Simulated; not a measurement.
```
Rb Li La Cl
1.0
    10.72963    0.00000    0.00000
     0.00000   10.72963    0.00000
     0.00000    0.00000   10.72963
Rb Li La Cl
8 4 4 24
Direct
  0.75000 0.25000 0.25000
  0.25000 0.75000 0.25000
  0.25000 0.25000 0.75000
  0.75000 0.75000 0.75000
  0.25000 0.25000 0.25000
  0.75000 0.75000 0.25000
  0.75000 0.25000 0.75000
  0.25000 0.75000 0.75000
  0.50000 0.00000 0.00000
  0.00000 0.50000 0.00000
  0.00000 0.00000 0.50000
  0.50000 0.50000 0.50000
  0.00000 0.00000 0.00000
  0.50000 0.50000 0.00000
  0.50000 0.00000 0.50000
  0.00000 0.50000 0.50000
  0.25790 0.00000 0.00000
  0.75790 0.50000 0.00000
  0.75790 0.00000 0.50000
  0.25790 0.50000 0.50000
  0.00000 0.00000 0.25790
  0.50000 0.50000 0.25790
  0.50000 0.00000 0.75790
  0.00000 0.50000 0.75790
  0.74210 0.00000 0.00000
  0.24210 0.50000 0.00000
  0.24210 0.00000 0.50000
  0.74210 0.50000 0.50000
  0.00000 0.25790 0.00000
  0.50000 0.75790 0.00000
  0.50000 0.25790 0.50000
  0.00000 0.75790 0.50000
  0.50000 0.24210 0.00000
  0.00000 0.74210 0.00000
  0.00000 0.24210 0.50000
  0.50000 0.74210 0.50000
  0.50000 0.00000 0.24210
  0.00000 0.50000 0.24210
  0.00000 0.00000 0.74210
  0.50000 0.50000 0.74210
```

Space group Fm-3m; the calculation finds a residual pressure of about −3 GPa at this fixed cell. The cell comes from a database of computed structures, not from a measurement.

The calculation used an electronic-structure code, DFT LDA, scalar-relativistic, plane waves, PAW.

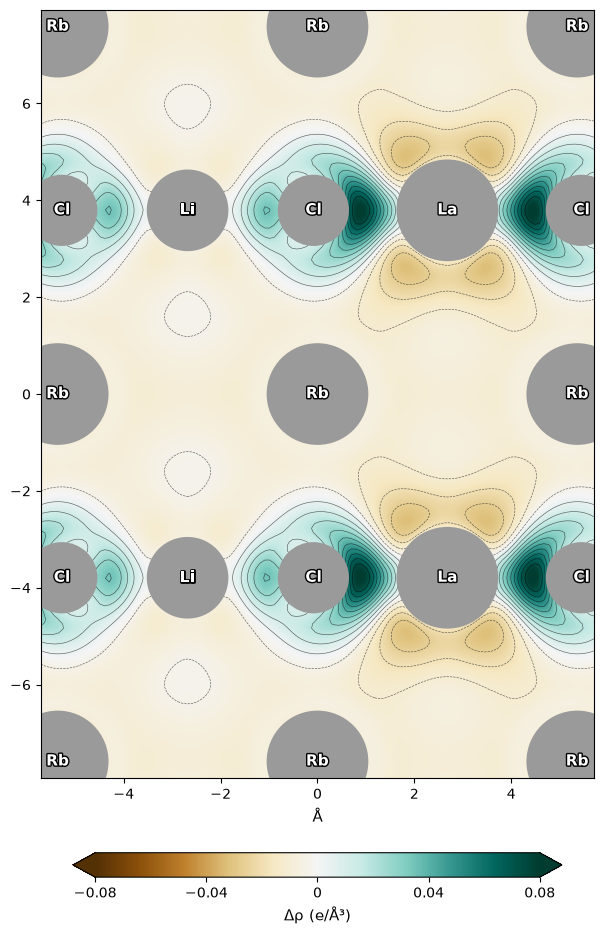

Rb2LiLaCl6. Density of the crystal less the sum of free-atom densities: a map on the (101) plane of the conventional cell, with grey discs over the atomic cores. Cores are masked to 1.0 Å (Rb), 0.8 Å (Li), 1.0 Å (La) and 0.7 Å (Cl).

In a PAW calculation such maps are meaningful between the atoms, not at the nuclei.

Describe the bonding charge.

Cl–Li (2.60 Å): Δρ is +0.02 e/Å³ at the midpoint.
- Cl–La (2.77 Å): Δρ is +0.05 e/Å³ at the midpoint.
- Over the whole cell, outside the masked cores, the largest gain, 0.08 e/Å³, lies 0.9 Å from a chlorine nucleus, and the largest loss, 0.03 e/Å³, lies 1.4 Å from a lanthanum nucleus.
- The rearranged charge, half the integral of |Δρ|, is about 0.15 e an atom.
- Bader charges: Rb +0.88, Li +0.90, La +1.97 and Cl −0.77 e.

Metal or insulator at this level?

It is gapped, with a Kohn–Sham gap of 4.4 eV on the k-point mesh.

The run behind this (10 atoms in its input) needed 76 s (wall time) on 2 threads of Intel Xeon at 2.5 GHz (Skylake/Cascade Lake), with a peak memory of 0.61 GiB. Launch command: `dft run input.yaml --threads 2 --pin off --max-ram 4096MiB --backend cpu --events-out ev --progress --plain --runs-dir out`. The host was shared, and the program was a development build.
